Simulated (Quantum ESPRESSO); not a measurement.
# Bands by layer and vacuum level of the (100) face of bcc Ba (6-atom slab), part 4 of 7

Wanted: the bands by layer, the work function or ionisation potential, and valence spectra of the (100) face of bcc Ba (6-atom slab). Spin–orbit coupling is left out of the bands unless a step names it.

Quantum ESPRESSO 7.5; DFT, PBEsol, plane waves, ultrasoft GBRV pseudopotentials, scalar-relativistic.

So far, work function, upper face (eV): step 5 (planar potential and vacuum level) 2.41.

## (6) Projected DOS and spectra

projwfc.x splits the states by atom and shell, which the spectra need, since each shell has its own cross section.

Contents of projwfc.in:

```
&projwfc
  prefix = 'pes'
  outdir = './tmp'
  filpdos = 'pes'
  ngauss = 0
  degauss = 0.01102
  DeltaE = 0.05
  Emin = -28.02
  Emax = 13.98
/
```

On the command line:

```bash
OMP_NUM_THREADS=1 mpirun -n 4 projwfc.x -in projwfc.in > projwfc.out
```

The log of the run:

```text
[banner, memory and clock lines left out]
Program PROJWFC v.7.5 starts

          URL

     ./tmp/pes.save/

     IMPORTANT: XC functional enforced from input :
     Exchange-correlation= PBESOL
                           (   1   4  10   8   0   0   0)
     Any further DFT definition will be discarded
     Please, verify this is what you really want

     negative rho (up, down):  5.377E-01 0.000E+00

     Gaussian broadening (read from input): ngauss,degauss=   0    0.011020

     Calling projwave ....
     one sub-group per band group will be used

     linear algebra parallelized on   4 procs

  Problem Sizes
  natomwfc =           78
  nx       =           39
  nbnd     =           51
  nkstot   =           15
  npwx     =         5249
  nkb      =          150

     Atomic states used for projection
     (read from pseudopotential files):

     state #   1: atom   1 (Ba ), wfc  1 (l=0 m= 1)
     state #   2: atom   1 (Ba ), wfc  2 (l=1 m= 1)
     state #   3: atom   1 (Ba ), wfc  2 (l=1 m= 2)
     state #   4: atom   1 (Ba ), wfc  2 (l=1 m= 3)
     state #   5: atom   1 (Ba ), wfc  3 (l=2 m= 1)
     state #   6: atom   1 (Ba ), wfc  3 (l=2 m= 2)
     state #   7: atom   1 (Ba ), wfc  3 (l=2 m= 3)
     state #   8: atom   1 (Ba ), wfc  3 (l=2 m= 4)
     state #   9: atom   1 (Ba ), wfc  3 (l=2 m= 5)
     state #  10: atom   1 (Ba ), wfc  4 (l=0 m= 1)
     state #  11: atom   1 (Ba ), wfc  5 (l=1 m= 1)
     state #  12: atom   1 (Ba ), wfc  5 (l=1 m= 2)
     state #  13: atom   1 (Ba ), wfc  5 (l=1 m= 3)
     state #  14: atom   2 (Ba ), wfc  1 (l=0 m= 1)
     state #  15: atom   2 (Ba ), wfc  2 (l=1 m= 1)
     state #  16: atom   2 (Ba ), wfc  2 (l=1 m= 2)
[...]
state #  71: atom   6 (Ba ), wfc  3 (l=2 m= 2)
     state #  72: atom   6 (Ba ), wfc  3 (l=2 m= 3)
     state #  73: atom   6 (Ba ), wfc  3 (l=2 m= 4)
     state #  74: atom   6 (Ba ), wfc  3 (l=2 m= 5)
     state #  75: atom   6 (Ba ), wfc  4 (l=0 m= 1)
     state #  76: atom   6 (Ba ), wfc  5 (l=1 m= 1)
     state #  77: atom   6 (Ba ), wfc  5 (l=1 m= 2)
     state #  78: atom   6 (Ba ), wfc  5 (l=1 m= 3)

 k =   0.0000000000  0.0000000000  0.0000000000
==== e(   1) =   -27.48575 eV ====
     psi = 0.459*[#   1]+0.459*[#  66]+0.027*[#  24]+0.027*[#  63]+0.008*[#  23]
          +0.008*[#  62]+0.003*[#  37]+0.003*[#  50]
    |psi|^2 = 1.000
==== e(   2) =   -27.48575 eV ====
     psi = 0.461*[#   1]+0.461*[#  66]+0.025*[#  24]+0.025*[#  63]+0.009*[#  23]
          +0.009*[#  62]+0.002*[#  36]+0.002*[#  49]
    |psi|^2 = 1.000
==== e(   3) =   -26.74206 eV ====
     psi = 0.343*[#  27]+0.343*[#  40]+0.099*[#  14]+0.099*[#  53]+0.026*[#  24]
          +0.026*[#  63]+0.009*[#  11]+0.009*[#  76]+0.007*[#  23]+0.007*[#  62]
          +0.007*[#  10]+0.007*[#  75]+0.005*[#  37]+0.005*[#  50]+0.005*[#  36]
          +0.005*[#  49]
    |psi|^2 = 1.000
==== e(   4) =   -26.71339 eV ====
     psi = 0.231*[#  27]+0.231*[#  40]+0.192*[#  14]+0.192*[#  53]+0.052*[#  37]
          +0.052*[#  50]+0.010*[#  11]+0.010*[#  76]+0.006*[#  10]+0.006*[#  24]
          +0.006*[#  63]+0.006*[#  75]+0.003*[#  36]+0.003*[#  49]
    |psi|^2 = 1.000
==== e(   5) =   -26.66739 eV ====
     psi = 0.345*[#  14]+0.345*[#  53]+0.089*[#  27]+0.089*[#  40]+0.027*[#  37]
          +0.027*[#  50]+0.010*[#  23]+0.010*[#  62]+0.010*[#  36]+0.010*[#  49]
          +0.009*[#  11]+0.009*[#  76]+0.005*[#  24]+0.005*[#  63]+0.004*[#  10]
          +0.004*[#  75]
    |psi|^2 = 1.000
==== e(   6) =   -26.65786 eV ====
     psi = 0.240*[#  14]+0.240*[#  53]+0.210*[#  27]+0.210*[#  40]+0.023*[#  36]
          +0.023*[#  49]+0.011*[#  23]+0.011*[#  62]+0.007*[#  24]+0.007*[#  63]
          +0.006*[#  11]+0.006*[#  76]+0.003*[#  10]+0.003*[#  75]+0.002*[#  37]
          +0.002*[#  50]
    |psi|^2 = 1.000
==== e(   7) =   -12.66229 eV ====
     psi = 0.484*[#   2]+0.484*[#  67]+0.005*[#  15]+0.005*[#  54]+0.004*[#  23]
          +0.004*[#  62]+0.002*[#  37]+0.002*[#  50]+0.001*[#  18]+0.001*[#  57]

    |psi|^2 = 1.000
==== e(   8) =   -12.66166 eV ====
     psi = 0.486*[#   2]+0.486*[#  67]+0.005*[#  15]+0.005*[#  54]+0.004*[#  23]
          +0.004*[#  62]+0.001*[#  37]+0.001*[#  50]+0.001*[#  18]+0.001*[#  31]
          +0.001*[#  44]+0.001*[#  57]
    |psi|^2 = 1.000
==== e(   9) =   -12.56011 eV ====
     psi = 0.239*[#   3]+0.239*[#   4]+0.239*[#  68]+0.239*[#  69]+0.006*[#  12]
          +0.006*[#  13]+0.006*[#  77]+0.006*[#  78]+0.004*[#  16]+0.004*[#  17]
          +0.004*[#  55]+0.004*[#  56]
    |psi|^2 = 1.000
==== e(  10) =   -12.56011 eV ====
     psi = 0.239*[#   3]+0.239*[#   4]+0.239*[#  68]+0.239*[#  69]+0.006*[#  12]
          +0.006*[#  13]+0.006*[#  77]+0.006*[#  78]+0.004*[#  16]+0.004*[#  17]
          +0.004*[#  55]+0.004*[#  56]
    |psi|^2 = 1.000
==== e(  11) =   -12.56001 eV ====
     psi = 0.239*[#   3]+0.239*[#   4]+0.239*[#  68]+0.239*[#  69]+0.006*[#  12]
          +0.006*[#  13]+0.006*[#  77]+0.006*[#  78]+0.004*[#  16]+0.004*[#  17]
          +0.004*[#  55]+0.004*[#  56]
    |psi|^2 = 1.000
==== e(  12) =   -12.56001 eV ====
     psi = 0.239*[#   3]+0.239*[#   4]+0.239*[#  68]+0.239*[#  69]+0.006*[#  12]
          +0.006*[#  13]+0.006*[#  77]+0.006*[#  78]+0.004*[#  16]+0.004*[#  17]
          +0.004*[#  55]+0.004*[#  56]
    |psi|^2 = 1.000
==== e(  13) =   -12.00252 eV ====
     psi = 0.181*[#  29]+0.181*[#  30]+0.181*[#  42]+0.181*[#  43]+0.064*[#  16]
          +0.064*[#  17]+0.064*[#  55]+0.064*[#  56]+0.001*[#  19]+0.001*[#  20]
          +0.001*[#  58]+0.001*[#  59]+0.001*[#   3]+0.001*[#   4]+0.001*[#  68]
          +0.001*[#  69]
    |psi|^2 = 1.000
==== e(  14) =   -12.00252 eV ====
     psi = 0.181*[#  29]+0.181*[#  30]+0.181*[#  42]+0.181*[#  43]+0.064*[#  16]
          +0.064*[#  17]+0.064*[#  55]+0.064*[#  56]+0.001*[#  19]+0.001*[#  20]
[...]
+0.001*[#  69]
    |psi|^2 = 1.000
==== e(  15) =   -11.98367 eV ====
     psi = 0.373*[#  28]+0.373*[#  41]+0.117*[#  15]+0.117*[#  54]+0.004*[#  18]
[...]
|psi|^2 = 1.000
==== e(  16) =   -11.97666 eV ====
     psi = 0.323*[#  15]+0.323*[#  54]+0.154*[#  28]+0.154*[#  41]+0.006*[#  36]
[...]
+0.002*[#  70]+0.001*[#  24]+0.001*[#  63]
    |psi|^2 = 1.000
[...]
+0.001*[#  13]+0.001*[#  77]+0.001*[#  78]
[...]
+0.001*[#  13]+0.001*[#  77]+0.001*[#  78]
[...]
+0.002*[#  11]+0.002*[#  76]+0.001*[#  37]+0.001*[#  50]
[...]
+0.001*[#  32]+0.001*[#  33]+0.001*[#  45]+0.001*[#  46]
[...]
+0.001*[#  32]+0.001*[#  33]+0.001*[#  45]+0.001*[#  46]
[...]
+0.003*[#  76]
[...]
+0.005*[#  65]
[...]
+0.005*[#  65]
[...]
+0.003*[#  66]+0.001*[#   2]+0.001*[#  67]
[...]
+0.002*[#  76]
[...]
+0.007*[#  23]+0.007*[#  62]+0.003*[#  28]+0.003*[#  41]
[...]
+0.071*[#  73]
[...]
+0.003*[#   2]+0.003*[#  67]
[...]
+0.057*[#  47]
[...]
+0.019*[#  60]
[...]
+0.003*[#  62]+0.001*[#  15]+0.001*[#  54]
[...]
+0.066*[#  60]
[...]
+0.001*[#  78]
[...]
+0.001*[#  78]
[...]
+0.070*[#  74]
[...]
+0.019*[#  71]+0.019*[#  72]
[...]
+0.019*[#  71]+0.019*[#  72]
[...]
+0.001*[#  16]+0.001*[#  17]+0.001*[#  55]+0.001*[#  56]
[...]
+0.001*[#  16]+0.001*[#  17]+0.001*[#  55]+0.001*[#  56]
[...]
+0.002*[#  12]+0.002*[#  13]+0.002*[#  77]+0.002*[#  78]
[...]
+0.002*[#  12]+0.002*[#  13]+0.002*[#  77]+0.002*[#  78]
[...]
k =   0.0000000000  0.1250000000  0.0000000000
[...]
+0.001*[#  36]+0.001*[#  49]
[...]
+0.002*[#  64]+0.002*[#  65]
[...]
+0.003*[#  64]+0.003*[#  65]+0.002*[#  36]+0.002*[#  49]
[...]
+0.001*[#  77]+0.001*[#  78]
[...]
+0.003*[#  62]+0.003*[#  37]+0.003*[#  50]+0.001*[#  18]
[...]
+0.003*[#  62]+0.001*[#  37]+0.001*[#  50]
[...]
+0.003*[#  55]+0.003*[#  56]
[...]
+0.003*[#  55]+0.003*[#  56]
[...]
+0.001*[#  10]+0.001*[#  37]+0.001*[#  50]+0.001*[#  75]
[...]
+0.001*[#  68]+0.001*[#  69]
[...]
+0.001*[#  78]+0.001*[#   5]+0.001*[#  70]
[...]
+0.001*[#  32]+0.001*[#  33]+0.001*[#  45]+0.001*[#  46]
[...]
+0.001*[#  13]+0.001*[#  77]+0.001*[#  78]
[...]
+0.001*[#  32]+0.001*[#  33]+0.001*[#  45]+0.001*[#  46]
[...]
+0.001*[#  32]+0.001*[#  33]+0.001*[#  45]+0.001*[#  46]
[...]
+0.001*[#  51]+0.001*[#  52]
[...]
+0.003*[#  65]+0.001*[#  12]+0.001*[#  13]
[...]
+0.001*[#  49]+0.001*[#  62]+0.001*[#   2]+0.001*[#  67]
[...]
+0.001*[#  13]+0.001*[#  77]+0.001*[#  78]
[...]
+0.002*[#  72]+0.001*[#  10]+0.001*[#  75]
[...]
+0.017*[#  59]+0.005*[#   9]+0.005*[#  74]
[...]
+0.009*[#  46]+0.002*[#   9]+0.002*[#  74]
[...]
+0.002*[#  65]+0.001*[#  18]+0.001*[#  57]
[...]
+0.001*[#  18]+0.001*[#  57]
[...]
k =   0.0000000000  0.2500000000  0.0000000000
[...]
k =   0.0000000000  0.3750000000  0.0000000000
[...]
+0.002*[#  19]+0.002*[#  20]+0.002*[#  58]+0.002*[#  59]
[...]
+0.001*[#  55]+0.001*[#  56]
[...]
+0.001*[#  78]
[...]
+0.030*[#  19]+0.030*[#  20]+0.030*[#  58]+0.030*[#  59]+0.018*[#  23
[... cut ...]
#  20]+0.009*[#  58]+0.009*[#  59]+0.006*[#  24]+0.006*[#  63]
[...]
+0.002*[#  54]+0.001*[#  37]+0.001*[#  50]
[...]
+0.001*[#  17]+0.001*[#  55]+0.001*[#  56]
[...]
+0.001*[#  17]+0.001*[#  55]+0.001*[#  56]
[...]
+0.001*[#  36]+0.001*[#  49]
[...]
+0.001*[#  36]+0.001*[#  49]
[...]
+0.002*[#   5]+0.002*[#  70]+0.001*[#  18]+0.001*[#  57]
[...]
+0.002*[#   5]+0.002*[#  70]+0.001*[#  18]+0.001*[#  57]
[...]
+0.001*[#   5]
[...]
+0.001*[#   5]
[...]
+0.002*[#  77]+0.002*[#  78]+0.001*[#  28]+0.001*[#  41]
[...]
+0.002*[#  77]+0.002*[#  78]+0.001*[#  28]+0.001*[#  41]
[...]
+0.003*[#  77]+0.003*[#  78]+0.002*[#  24]+0.002*[#  63]
[...]
+0.003*[#  77]+0.003*[#  78]+0.002*[#  24]+0.002*[#  63]
[...]
+0.001*[#  39]+0.001*[#  51]+0.001*[#  52]
[...]
k =   0.3750000000  0.3750000000  0.0000000000
[...]
+0.002*[#  78]
[...]
+0.002*[#  78]
[...]
+0.002*[#  11]+0.002*[#  76]
[...]
+0.002*[#  76]
[...]
+0.001*[#  33]
[...]
+0.001*[#  11]+0.001*[#  76]
[...]
+0.001*[#  11]+0.001*[#  76]
[...]
+0.002*[#  59]+0.001*[#   8]+0.001*[#  73]
    |psi|^2 = 1.000
==== e(  10) =   -12.62631 eV ====
     psi = 0.236*[#   3]+0.236*[#   4]+0.236*[#  68]+0.236*[#  69]+0.005*[#  16]
[...]
+0.002*[#  59]+0.001*[#   8]+0.001*[#  73]
    |psi|^2 = 1.000
==== e(  11) =   -12.62186 eV ====
     psi = 0.217*[#   3]+0.217*[#   4]+0.217*[#  68]+0.217*[#  69]+0.047*[#   2]
[...]
+0.001*[#  10]+0.001*[#  75]
    |psi|^2 = 1.000
==== e(  12) =   -12.62185 eV ====
     psi = 0.218*[#   3]+0.218*[#   4]+0.218*[#  68]+0.218*[#  69]+0.045*[#   2]
[...]
+0.001*[#  10]+0.001*[#  75]
    |psi|^2 = 1.000
==== e(  13) =   -12.12204 eV ====
     psi = 0.170*[#  29]+0.170*[#  30]+0.170*[#  42]+0.170*[#  43]+0.059*[#  16]
[...]
+0.002*[#  47]
    |psi|^2 = 1.000
==== e(  14) =   -12.10320 eV ====
     psi = 0.166*[#  29]+0.166*[#  30]+0.166*[#  42]+0.166*[#  43]+0.048*[#  15]
[...]
+0.001*[#  59]+0.001*[#  23]+0.001*[#  62]
    |psi|^2 = 1.000
==== e(  15) =   -12.05054 eV ====
     psi = 0.098*[#  28]+0.098*[#  41]+0.082*[#  15]+0.082*[#  54]+0.075*[#  29]
[...]
+0.001*[#  50]+0.001*[#  74]+0.001*[#  24]+0.001*[#  38]+0.001*[#  39]
          +0.001*[#  51]+0.001*[#  52]+0.001*[#  63]
    |psi|^2 = 1.000
==== e(  16) =   -11.99037 eV ====
     psi = 0.134*[#  16]+0.134*[#  17]+0.134*[#  55]+0.134*[#  56]+0.099*[#  29]
          +0.099*[#  30]+0.099*[#  42]+0.099*[#  43]+0.005*[#   3]+0.005*[#   4]
          +0.005*[#  68]+0.005*[#  69]+0.005*[#  32]+0.005*[#  33]+0.005*[#  45]
          +0.005*[#  46]+0.002*[#  12]+0.002*[#  13]+0.002*[#  25]+0.002*[#  26]
          +0.002*[#  64]+0.002*[#  65]+0.002*[#  77]+0.002*[#  78]+0.001*[#   6]
          +0.001*[#   7]+0.001*[#  19]+0.001*[#  20]+0.001*[#  58]+0.001*[#  59]
          +0.001*[#  71]+0.001*[#  72]+0.001*[#  21]+0.001*[#  60]
    |psi|^2 = 1.000
==== e(  17) =   -11.93989 eV ====
     psi = 0.280*[#  28]+0.280*[#  41]+0.072*[#  16]+0.072*[#  17]+0.072*[#  55]
          +0.072*[#  56]+0.042*[#  15]+0.042*[#  54]+0.006*[#  35]+0.006*[#  48]
          +0.005*[#  11]+0.005*[#  76]+0.004*[#   2]+0.004*[#  67]+0.002*[#   3]
          +0.002*[#   4]+0.003*[#  22]+0.003*[#  61]+0.0
```

Elapsed: 3 s, on 4 MPI ranks of Arm Neoverse V1, shared host.

This step gave:

| Item | Value |
| --- | --- |
| zero of energy | Fermi level |
| share of occupied states in no projected shell | 4.00e-4 of the occupied states in the window |
| DOS at the Fermi level | 7.204 states/eV/cell |

The DOS has structure finer than the step of the table below, so its rows give means over 2.5 eV, whole bins alone (the curve runs from -29.9 to 2.31 eV). Peaks (eV: height): total -28.69: 28.4, -14.59: 41.1, -13.79: 48.4, 0.81: 21.4; Ba 5d -0.19: 8.84, 0.81: 16.5, 1.41: 14.7; Ba 6p -28.69: 2.04, -0.69: 2.40, 0.81: 4.45, 1.41: 3.94; Ba 6s -28.69: 0.576, -1.99: 1.37, -1.19: 1.67, -0.69: 2.46; Ba 5p -14.59: 39.9, -13.79: 46.1.

The DOS by E, zero at the Fermi level; means over each step; values in states/eV/cell:

```csv
E (eV),total,Ba 5d,Ba 6p,Ba 6s,Ba 5p,Ba 5s
-27.5,2.34,0.0383,0.163,0.0496,4.3e-4,2.09
-25.0,0,0,0,0,0,0
-22.5,0,0,0,0,0,0
-20.0,0,0,0,0,0,0
-17.5,0,0,0,0,0,0
-15.0,11.2,0.120,0.277,0.0593,10.7,0
-12.5,3.23,0.0288,0.122,0.0114,3.07,0
-10.0,0,0,0,0,0,0
-7.5,0,0,0,0,0,0
-5.0,0,0,0,0,0,0
-2.5,0.848,0.0528,0.268,0.526,0,0
0.0,11.5,8.11,2.41,0.917,0,0
```

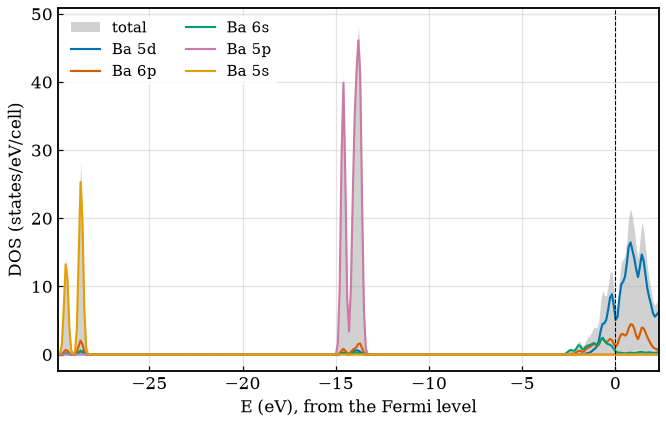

DOS, plotted against E.

Simulated valence spectra by photon energy, shown to 13 eV, since a deeper line would dwarf them at some energies; the 100 % can be that line's tail at the edge; this run's widths, added to any smearing of the DOS itself: Gaussian 0.6 eV, Lorentzian 0.2 eV plus 0.05 an eV of depth. The intensity by binding energy, zero at the Fermi level; values in % of the maximum within 13 eV:

```
binding energy (eV)  21.2 eV  40.8 eV  1486.7 eV  9251.7 eV
                 -1     2.64     3.30       1.63      0.957
                  0     68.9     68.8       27.1       8.71
                  1     40.4     41.5       19.6       10.2
                  2     3.65     5.65       4.21       4.38
                  3    0.791     2.11       1.58       1.54
                  4    0.366     1.84       1.40       1.32
                  5    0.216     2.00       1.58       1.52
                  6    0.144     2.36       1.90       1.85
                  7    0.102     2.95       2.41       2.34
                  8   0.0766     3.87       3.20       3.11
                  9   0.0596     5.37       4.50       4.36
                 10   0.0476     8.01       6.89       6.67
                 11   0.0390     13.3       12.0       11.7
                 12        -     26.8       26.8       26.2
```

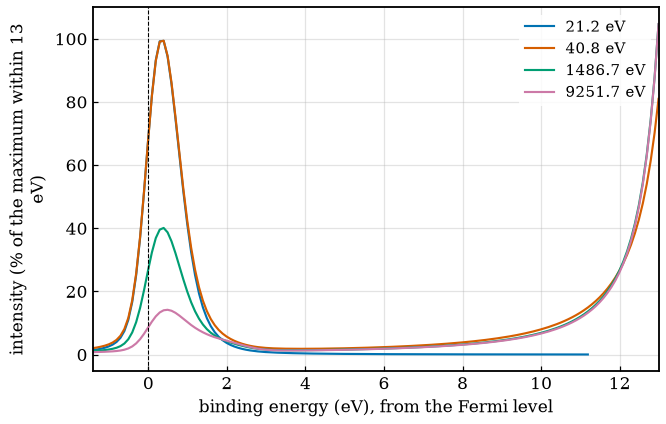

Intensity against binding energy.

Maxima picked by a test of local sharpness, so broad peaks and shoulders can be missing; peaks within 0.45 eV of a curve's cut are left out. Valence peaks, by row:

| photon energy (eV) | binding energy (eV) | height (% of the maximum within 13 eV) | main shell | its share (%) |
| --- | --- | --- | --- | --- |
| 21.2 | 0.3639 | 100 | Ba 5d | 98.51 |
| 40.8 | 29.31 | 11.46 | Ba 5s | 85.33 |
| 40.8 | 14.56 | 544.9 | Ba 5p | 99.53 |
| 40.8 | 0.3639 | 100 | Ba 5d | 95.47 |
| 1487 | 28.96 | 80.15 | Ba 5s | 98.41 |
| 1487 | 14.06 | 333.3 | Ba 5p | 99.34 |
| 1487 | 0.3639 | 40.23 | Ba 5d | 87.26 |
| 9252 | 28.86 | 130.2 | Ba 5s | 99.21 |
| 9252 | 14.01 | 320.4 | Ba 5p | 99.54 |
| 9252 | 0.4639 | 14.21 | Ba 5d | 49.71 |

Recipe: projected DOS times atomic cross section and asymmetry factor (unpolarised light, 54.7° from the beam), occupied states only, Fermi edge at 300 K, a Lorentzian width of 0.2 eV growing by 0.05 eV per eV of binding energy, and a resolution of 0.6 eV. Each atom is damped by exp[−depth/(λ cos θ)], θ = 75° from the normal, λ from the universal curve. Curves are cut 10 eV under the photon energy, above any shell that the free atom's threshold puts out of reach, or at the lower edge of the window: 11.2 eV at 21.2 eV, 29.9 eV at 40.8 eV, 29.9 eV at 1486.7 eV and 29.9 eV at 9251.7 eV. Matrix elements of the solid and inelastic losses aren't modelled, nor non-dipole terms, which matter above 3 keV.

Share of each shell in the spectrum's area (%), by photon energy:

```
shell  21.2 eV  40.8 eV  1486.7 eV  9251.7 eV
Ba 5s      0.0      1.6       18.4       29.2
Ba 5p      0.0     87.5       75.9       68.3
Ba 6p      1.8      0.3        0.4        0.4
Ba 5d     97.6     10.2        4.5        0.9
```

At the Fermi level the DOS is 7.20 states/eV a cell, and on the broadened curves Ba 5d holds 76 % of the total there.

[end of part 4 of 7]

[Logs are printed without paths, hosts, clocks, repeated set-up lines and the standing remarks that a program may print on its own settings, such as how far it seeks lower states.]

[Hosts, paths, dates, database ids (printed as entryN), source tags and the programs' standing remarks are cut or masked in the printed files.]

[Maps of the electrostatic potential energy from the unnamed code leave out the sawtooth potential of an applied field or a dipole correction, so their vacuum need not be flat; work functions include it.]
